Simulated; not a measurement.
## Run report: Si9HO18 (charge +1), single-point calculation

System: Si9HO18 (defect cell, 28 atoms in the cell, total charge +1).
Method: DFT, PBE, dispersion d4, plane waves, PAW, no spin polarisation.

The structure derives from a Materials Project entry. Figures and captions count atoms from 1; the log counts them from 0 in places.

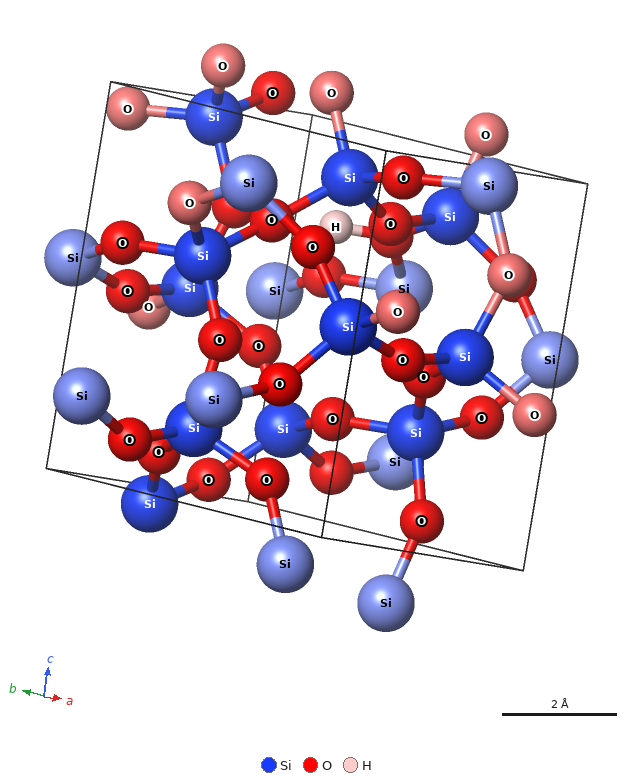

The structure (ball-and-stick view of the cell of the calculation, seen at an oblique angle; neighbours outside the cell are drawn fainter). An atom can appear more than once, as a periodic image.

Key numbers

| quantity | value |
| --- | --- |
| outcome | converged |
| electrons treated | 144 |
| free energy | −15991.1787 eV |
| Fermi energy | 5.111 eV |
| gap on the k-point mesh | 6.01 eV |
| largest force (length of the vector) | 0.109 eV/Å |
| hardware | 4 threads of Arm Neoverse V2, 24 GiB of memory available, shared host |
| wall time | 4.8 s (CPU time 18 s) |
| peak memory | 0.93 GiB |

Settings chosen away from the usual ones: hamiltonian.dispersion set to d4; accuracy set to high; scf.mixing.preconditioner set to kerker_dos; basis.ecutwfc removed. The cell is charged and computed with a neutralising background, so its energy and pressure depend on the cell and aren't those of a real crystal.

The input
```yaml
crystal:
  lattice:
    - [5.0184321724, 0.0, -5.5095000252]
    - [-2.5092160862, -4.3460897484, -5.5095000252]
    - [-2.5092160862, 4.3460897484, -5.5095000252]
  atoms:
    - { symbol: Si, position: [0.0659531379, 0.0770285072, 0.5368100552] }
    - { symbol: Si, position: [0.7337021336, 0.7261115292, 0.2134677168] }
    - { symbol: Si, position: [0.3719230172, 0.3793662392, 0.8948854968] }
    - { symbol: Si, position: [0.5188445428, 0.9792540805, 0.5137775197] }
    - { symbol: Si, position: [0.1746924363, 0.6353227301, 0.1837050136] }
    - { symbol: Si, position: [0.812843631, 0.3244637975, 0.8418521885] }
    - { symbol: Si, position: [0.4379290682, 0.9355885767, 0.9576821651] }
    - { symbol: Si, position: [0.0810301772, 0.6373341111, 0.6217734046] }
    - { symbol: Si, position: [0.7663763882, 0.286735182, 0.2855571875] }
    - { symbol: O, position: [0.3362843291, 0.1666913602, 0.9297795071] }
    - { symbol: O, position: [0.003717661, 0.8679528788, 0.6077216995] }
    - { symbol: O, position: [0.6762290662, 0.5183538121, 0.2715808827] }
    - { symbol: O, position: [0.523522549, 0.8760533642, 0.7450643588] }
    - { symbol: O, position: [0.1427534675, 0.5714115231, 0.4211746439] }
    - { symbol: O, position: [0.8164918702, 0.2495663155, 0.067461452] }
    - { symbol: O, position: [0.6030885372, 0.3768369255, 0.7950387978] }
    - { symbol: O, position: [0.3016010767, 0.0361576509, 0.47783582] }
    - { symbol: O, position: [0.9670167774, 0.7015348536, 0.1253787133] }
    - { symbol: O, position: [0.6040641264, 0.1725143929, 0.4373737135] }
    - { symbol: O, position: [0.2766149496, 0.8173678756, 0.0979929561] }
    - { symbol: O, position: [0.8662394167, 0.5575632957, 0.7543787923] }
    - { symbol: O, position: [0.9828377315, 0.1864348404, 0.7163811472] }
    - { symbol: O, position: [0.6645235226, 0.808658484, 0.4080232448] }
    - { symbol: O, position: [0.3117111249, 0.4483805798, 0.0963973462] }
    - { symbol: O, position: [0.9701881949, 0.2117501061, 0.3555578333] }
    - { symbol: O, position: [0.6269271256, 0.88001703, 0.0460086325] }
    - { symbol: O, position: [0.2417942037, 0.5322975873, 0.7457092438] }
    - { symbol: H, position: [0.7454093831, 0.6679738713, 0.7474697214] }
  host:
    lattice:
      - [5.0184321724, 0.0, 0.0]
      - [-2.5092160862, 4.3460897484, 0.0]
      - [0.0, 0.0, 5.5095000252]
    atoms:
      - { symbol: Si, position: [0.0, 0.4764209227, 0.3333333333] }
      - { symbol: Si, position: [0.5235790773, 0.5235790773, 0.0] }
      - { symbol: Si, position: [0.4764209227, 0.0, 0.6666666667] }
      - { symbol: O, position: [0.1583703035, 0.7439649985, 0.5389839566] }
      - { symbol: O, position: [0.585594695, 0.8416296965, 0.8723172899] }
      - { symbol: O, position: [0.2560350015, 0.414405305, 0.2056506233] }
      - { symbol: O, position: [0.414405305, 0.2560350015, 0.7943493767] }
      - { symbol: O, position: [0.8416296965, 0.585594695, 0.1276827101] }
      - { symbol: O, position: [0.7439649985, 0.1583703035, 0.4610160434] }
total_charge: 1
basis:
  xc_grid: 2
kpoints:
  mp_grid: { grid: [2, 2, 2], shift: [0.5, 0.5, 0.5] }
hamiltonian:
  xc: pbe
  dispersion: d4
scf:
  occupations: { method: gaussian, width: 0.01 }
  mixing: { preconditioner: kerker_dos }
output:
  forces: true
  eigenvalues: true
accuracy: high
```

Run as:
```bash
dft run input.yaml --threads 4 --pin off --max-ram 10240MiB --backend cpu --events-out ev --progress --plain --runs-dir out
```

What the program printed
```
Engine: dft, aarch64-unknown-linux-gnu
Pseudopotentials: kind: paw
Pseudopotential: Si, paw, valence charge 4, recommended cutoff 420 eV (normal), Si.paw
Pseudopotential: O, paw, valence charge 6, recommended cutoff 420 eV (normal), O.paw
Pseudopotential: H, paw, valence charge 1, recommended cutoff 420 eV (normal), H.paw
Functional definition: PBE
  parameter kappa = 0.804
  parameter beta = 0.06672455060314922
  exchange = pbe_x(kappa = kappa, mu = beta*pi^2/3)
  correlation = pbe_c(beta = beta)
Crystal: 28 atoms, lattice volume = 360.496 Å³
Basis set: ecut = 420 eV, 7069 PW (Γ), exchange–correlation on 120×120×120 points (8 copies of the dense FFT grid, shifted against one another)
Bands: 100, of which v1, the nominal top of the filled ones, is band 72 counted from 1 (71 counted from 0)
Symmetry: 1 space group operations
Space group: P1 (ITA 1), of the structure as read, at distance tolerance 7.1e-5 Å
k-points: 4 of 8 (time reversal used)
Non-local potential: Si, projectors of the file, l = 0: 2, l = 1: 2, l = 2: 2
Non-local potential: O, projectors of the file, l = 0: 2, l = 1: 2, l = 2: 1
Non-local potential: H, projectors of the file, l = 0: 2, l = 1: 1
PAW form: soft (Blöchl's): semilocal exchange-correlation on the pseudo side does not see the compensation charge
PAW one-centre angular grid: Si, 110 points (default); XC on 64 Gauss nodes
PAW one-centre angular grid: O, 110 points (default); XC on 64 Gauss nodes
PAW one-centre angular grid: H, 110 points (default); XC on 64 Gauss nodes
Initial density: superposition of atomic densities (neutral atoms scaled as one to the charged cell's electrons: chi_scale 0, normalization atom), corrected by the library's trained network
Initial wavefunctions: pseudopotential atomic-orbital guess
Functional: x = pbe(κ = 0.804, μ = 0.2195149727645171), c = pbe(β = 0.06672455060314922)
SCF iter   1: F=—  HF=-15991.308381 eV  |F-HF|=—  |Δ(HF+E_count)|=         —  Δρ=1.31e-2  dr2=4.86e-1  ethr=1.77e-3  ⟨swp⟩=6.0  Hψ=1770  notcnv=0  defer=54
SCF iter   2: F=—  HF=-15991.197432 eV  |F-HF|=—  |Δ(HF+E_count)|=   1.11e-1  Δρ=5.62e-3  dr2=7.23e-2  ethr=3.38e-4  ⟨swp⟩=2.5  Hψ=732  notcnv=0  defer=95
SCF iter   3: F=—  HF=-15991.176813 eV  |F-HF|=—  |Δ(HF+E_count)|=   2.06e-2  Δρ=7.70e-4  dr2=1.99e-3  ethr=5.02e-5  ⟨swp⟩=2.2  Hψ=593  notcnv=0  defer=27
automatic band count: iteration 3 solves 83 bands in place of 100: the levels show a gap, and the empty bands left out lie too high to hold charge; the band table lists the bands solved (type scf.n_extra_bands for more)
SCF iter   4: F=—  HF=-15991.178343 eV  |F-HF|=—  |Δ(HF+E_count)|=   1.53e-3  Δρ=4.73e-4  dr2=6.33e-4  ethr=1.38e-6  ⟨swp⟩=2.0  Hψ=610  notcnv=0  defer=27
SCF iter   5: F=—  HF=-15991.178208 eV  |F-HF|=—  |Δ(HF+E_count)|=   1.35e-4  Δρ=9.91e-5  dr2=2.83e-5  ethr=4.39e-7  ⟨swp⟩=2.5  Hψ=601  notcnv=0  defer=27
SCF iter   6: F=—  HF=-15991.178686 eV  |F-HF|=—  |Δ(HF+E_count)|=   4.78e-4  Δρ=4.78e-5  dr2=7.91e-6  ethr=1.97e-8  ⟨swp⟩=2.5  Hψ=622  notcnv=0  defer=27
SCF iter   7: F=—  HF=-15991.178685 eV  |F-HF|=—  |Δ(HF+E_count)|=   1.26e-6  Δρ=1.50e-5  dr2=6.95e-7  ethr=5.50e-9  ⟨swp⟩=2.0  Hψ=539  notcnv=0  defer=27
SCF iter   8: F=-15991.178685 eV  HF=-15991.178685 eV  |F-HF|=7.43e-9  |Δ(HF+E_count)|=   1.35e-7  Δρ=4.91e-6  dr2=4.48e-8  ethr=6.94e-11  ⟨swp⟩=13.8  Hψ=1767  notcnv=0
WARN: dispersion: an atom stands within reach of a switch of its C6 between two reference coordination numbers of its element: through that C6 alone, e_disp changes by 0.025 eV or more while the distances to its neighbours run over a stretch of 0.05 Å that contains this geometry (sites counted from 0 in the run's list of atoms or, in a supercell that it derives, in that cell's: here a list of 28) — site 5 (Si): coordination number 3.375 (about 3.26 to 3.49 with every neighbour 0.05 Å farther or nearer), switch near 3.234 between the references 3.667 (weight 0.81) and 2.800 (weight 0.19), e_disp changing by some 0.03 eV; site 7 (Si): coordination number 3.353 (about 3.24 to 3.46 with every neighbour 0.05 Å farther or nearer), switch near 3.234 between the references 3.667 (weight 0.78) and 2.800 (weight 0.22), e_disp changing by some 0.03 eV; some 0.05 eV in sum. This is how the published method behaves, and the energy and the forces stay consistent. Where you compare this geometry's total energy with another's, compare their components.e_disp too, and, where the geometries are yours to choose, keep both on one side of the switch, which a site's coordination number tells: a relaxation that ends in reach of it can search the other side under relax.adjacent_minimum: search, except where no move that the cell, the constraints and the symmetry allow carries the atom there
SCF 1 converged in 8 iterations: F = -15991.178685 eV  dr2 = 4.48e-8
  greatest PAW one-centre occupation: 0.862 electrons in one spin orbital (limit 2), on the O atom at site 23 (counted from 0), in its partial waves of l = 0
SCF converged after 8 iterations
Free energy (F): -15991.178685 eV
Harris-Foulkes:  -15991.178685 eV  (|F-HF|=7.43e-9)
Internal energy: -15991.178685 eV  (E = F + TS)
E sigma→0 (E₀):  -15991.178685 eV
Fermi energy:    5.110890 eV
--- Per-component energies (eV) ---
  E_band       = -693.169780
  E_kinetic    = 3611.737550
  E_local      = -9179.254984  (includes V_loc(G=0)·N_el)
  E_nonlocal   = 1077.256613
  E_hartree    = 3306.752252
  E_xc         = -1834.629004
  E_vxc        = -2129.034646  (∫ρ·V_xc dr)
  E_paw        = -7479.317896  (= ΣΔE_a)
  E_vpaw       = -687.423343  (= ΣTr[D̂ρ^β])
  E_aug_tail   = 0.045449  (compensation charges beyond the density's cutoff)
  E_ewald      = -5489.377666
  E_disp       = -4.390999  (pairwise vdW)
  E_smearing   = -0.000000  (= −TS)
  E_closure    = -0.000000  (closes the sum)
  E_deformation_potential = 11.313956  (in the stress; not in F)
  Σ components = -15991.178685   (vs F -15991.178685, Δ=0.00e0)
--- Forces (eV/Å), atoms counted from 1 ---
  atom   1  Si     0.04831284    -0.07573770    -0.06162147
  atom   2  Si     0.02698829    -0.02869194     0.00013134
  atom   3  Si    -0.04025854     0.00492230     0.05125347
  atom   4  Si     0.00536065     0.01766272     0.01455679
  atom   5  Si     0.04777432    -0.02739644     0.01779009
  atom   6  Si     0.01689172     0.01076507    -0.00115408
  atom   7  Si    -0.03287450     0.03741166    -0.00053492
  atom   8  Si    -0.00188573     0.07270104    -0.00307162
  atom   9  Si    -0.04517005    -0.00996217    -0.01238125
  atom  10  O     -0.00528148    -0.00113409     0.00289600
  atom  11  O     -0.00878987     0.00275274     0.00804029
  atom  12  O     -0.00327201    -0.00308728     0.00098143
  atom  13  O      0.01554029     0.00668892     0.00378935
  atom  14  O     -0.00718387     0.00866602     0.00527414
  atom  15  O      0.00110319    -0.00064480     0.00014395
  atom  16  O      0.00810401    -0.00818791    -0.00531963
  atom  17  O      0.00557972    -0.00421173     0.00083256
  atom  18  O     -0.00391074    -0.00202393     0.01180024
  atom  19  O     -0.00163329    -0.00105740    -0.00623257
  atom  20  O     -0.00092458     0.00457920    -0.00020756
  atom  21  O     -0.03026219    -0.00539290    -0.00213935
  atom  22  O     -0.00295015     0.00358421    -0.00783166
  atom  23  O      0.00902653     0.00825473    -0.00452000
  atom  24  O      0.00174176     0.00671089    -0.00431986
  atom  25  O      0.00157352    -0.00842438    -0.00066653
  atom  26  O      0.01247101     0.00171060    -0.00406489
  atom  27  O     -0.00734224    -0.00553365     0.00094055
  atom  28  H     -0.00874821    -0.00495246    -0.00435277
  max |Σ_I F_I| component: 2.87e-5 eV/Å
--- Band table (eV) ---
  k-point 0: bands = ["-18.1289", "-16.8707", "-16.5970", "-16.4622", "-16.3575", "-16.1043", "-15.9908", "-15.9333", "-15.5790", "-15.3965", "-15.2853", "-15.1890", "-15.1490", "-15.0500", "-15.0202", "-14.9830", "-14.9486", "-14.9216", "-7.0620", "-6.5036", "-5.9868", "-5.6537", "-5.2186", "-5.0536", "-4.6839", "-4.5691", "-4.4221", "-3.6876", "-3.4602", "-3.3367", "-3.2541", "-3.1611", "-2.9385", "-2.9045", "-2.8173", "-2.6321", "-2.2811", "-1.2957", "-0.9628", "-0.8764", "-0.7594", "-0.6838", "-0.6301", "-0.5562", "-0.4358", "-0.3253", "-0.0883", "-0.0032", "0.0704", "0.1420", "0.1554", "0.2068", "0.2567", "0.3605", "0.4375", "0.5142", "0.5883", "0.7420", "0.8182", "0.9652", "1.0449", "1.1054", "1.1516", "1.2778", "1.3135", "1.4914", "1.6178", "1.6730", "1.7504", "1.8481", "1.9854", "2.1053", "8.1165", "10.1638", "10.2651", "10.3956", "10.6369", "10.8979", "11.0469", "11.1037", "11.2756", "11.4131", "11.6397"]
  k-point 1: bands = ["-18.1245", "-16.8508", "-16.6375", "-16.5331", "-16.3021", "-16.2205", "-15.9325", "-15.7047", "-15.6146", "-15.3990", "-15.3418", "-15.2051", "-15.1568", "-15.0819", "-15.0219", "-14.9754", "-14.9480", "-14.9213", "-6.8574", "-6.3462", "-6.2635", "-5.9476", "-5.3456", "-5.1038", "-4.8013", "-4.1897", "-4.0128", "-3.7575", "-3.4931", "-3.3529", "-3.2167", "-3.0916", "-3.0480", "-2.9109", "-2.8448", "-2.5959", "-2.4233", "-1.3181", "-0.9896", "-0.9277", "-0.8546", "-0.7278", "-0.5397", "-0.4455", "-0.3436", "-0.2717", "-0.2095", "-0.1271", "-0.0595", "0.1031", "0.1726", "0.2295", "0.3596", "0.3935", "0.4638", "0.5650", "0.6703", "0.7579", "0.8118", "0.9796", "1.0209", "1.0686", "1.1587", "1.2915", "1.3218", "1.4176", "1.5666", "1.7204", "1.8273", "1.8877", "1.9392", "2.0760", "8.6405", "9.5873", "10.0239", "10.2806", "10.5736", "10.8397", "10.9768", "11.0746", "11.2328", "11.4468", "11.6566"]
  k-point 2: bands = ["-18.1249", "-16.7964", "-16.7026", "-16.5567", "-16.3237", "-16.1467", "-15.9309", "-15.6841", "-15.6439", "-15.4698", "-15.2545", "-15.2281", "-15.1529", "-15.0816", "-15.0261", "-14.9772", "-14.9585", "-14.9133", "-6.7895", "-6.5403", "-6.2253", "-5.7569", "-5.5203", "-5.0092", "-4.7175", "-4.3089", "-4.1525", "-3.6853", "-3.4412", "-3.2778", "-3.2018", "-3.1064", "-3.0873", "-2.9262", "-2.7574", "-2.6544", "-2.4106", "-1.3175", "-1.0501", "-0.8929", "-0.8481", "-0.7587", "-0.6033", "-0.5367", "-0.2876", "-0.1961", "-0.1673", "-0.1011", "-0.0730", "0.0561", "0.1424", "0.2553", "0.3413", "0.4293", "0.5165", "0.5594", "0.6536", "0.7273", "0.8794", "0.9308", "0.9808", "1.1225", "1.1769", "1.2430", "1.3294", "1.4932", "1.5310", "1.6543", "1.7904", "1.9507", "1.9965", "2.0301", "8.6595", "9.5303", "10.0420", "10.2733", "10.6364", "10.7731", "10.8861", "11.2255", "11.3091", "11.5114", "11.6147"]
  k-point 3: bands = ["-18.1248", "-16.8032", "-16.6957", "-16.5510", "-16.3280", "-16.1506", "-15.9341", "-15.6832", "-15.6377", "-15.4683", "-15.2494", "-15.2319", "-15.1585", "-15.0817", "-15.0222", "-14.9798", "-14.9603", "-14.9113", "-6.8024", "-6.5338", "-6.2263", "-5.6928", "-5.5383", "-5.0747", "-4.7271", "-4.3086", "-4.1270", "-3.6549", "-3.3942", "-3.2770", "-3.2354", "-3.1812", "-3.0532", "-2.9051", "-2.7831", "-2.6368", "-2.4193", "-1.3164", "-1.0694", "-0.8865", "-0.8466", "-0.7595", "-0.6045", "-0.4944", "-0.3241", "-0.2183", "-0.1627", "-0.1091", "-0.0273", "0.0558", "0.1216", "0.2673", "0.3012", "0.4646", "0.5325", "0.5902", "0.6332", "0.7432", "0.8727", "0.9103", "0.9645", "1.0827", "1.1923", "1.2590", "1.3258", "1.4697", "1.6014", "1.6756", "1.7619", "1.9098", "1.9697", "2.0740", "8.6493", "9.5447", "9.9870", "10.3368", "10.6622", "10.8391", "10.9753", "11.0693", "11.3090", "11.4126", "11.5111"]
```

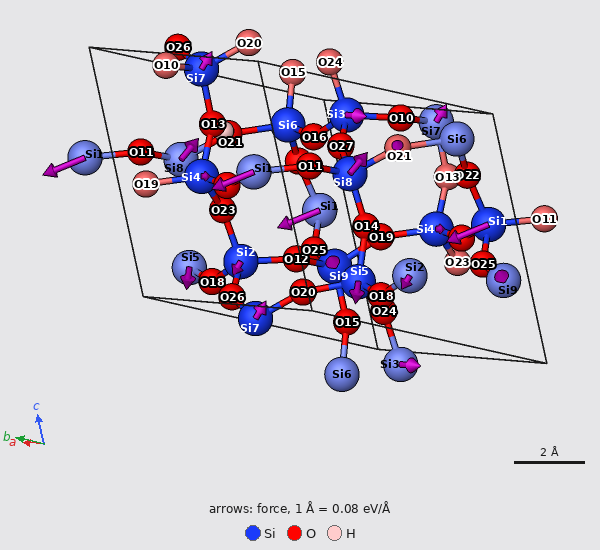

Forces on the atoms as pink arrows (ball-and-stick view of the cell of the calculation, seen at an oblique angle; neighbours outside the cell are drawn fainter; atoms are numbered from 1 in the order of the input); the smallest are left out. The largest act on Si1 (0.11 eV/Å); Si8 (0.07 eV/Å); Si3 (0.07 eV/Å); Si5 (0.06 eV/Å), among others. The geometry is not a stationary point of this energy.

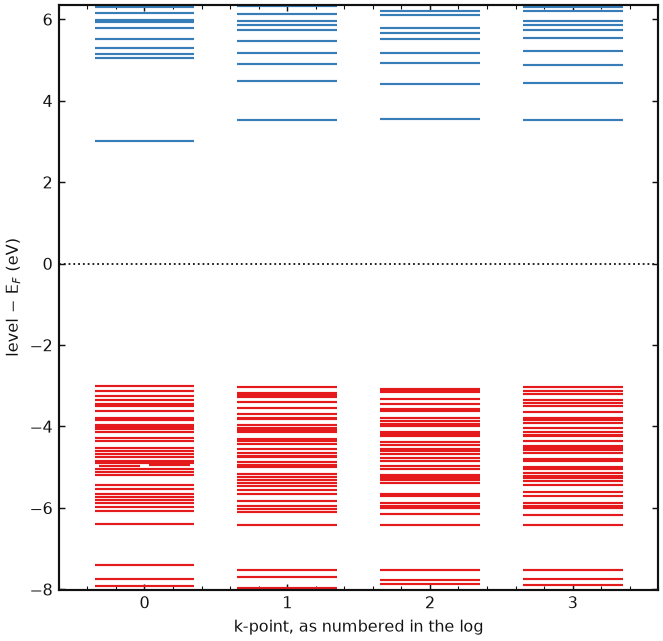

Kohn–Sham levels near the Fermi level (dotted) at the few k-points that the log prints; levels within 0.02 eV of each other stand side by side. Among these points the highest filled and lowest empty levels are 6.01 eV apart, which is the gap on the mesh.
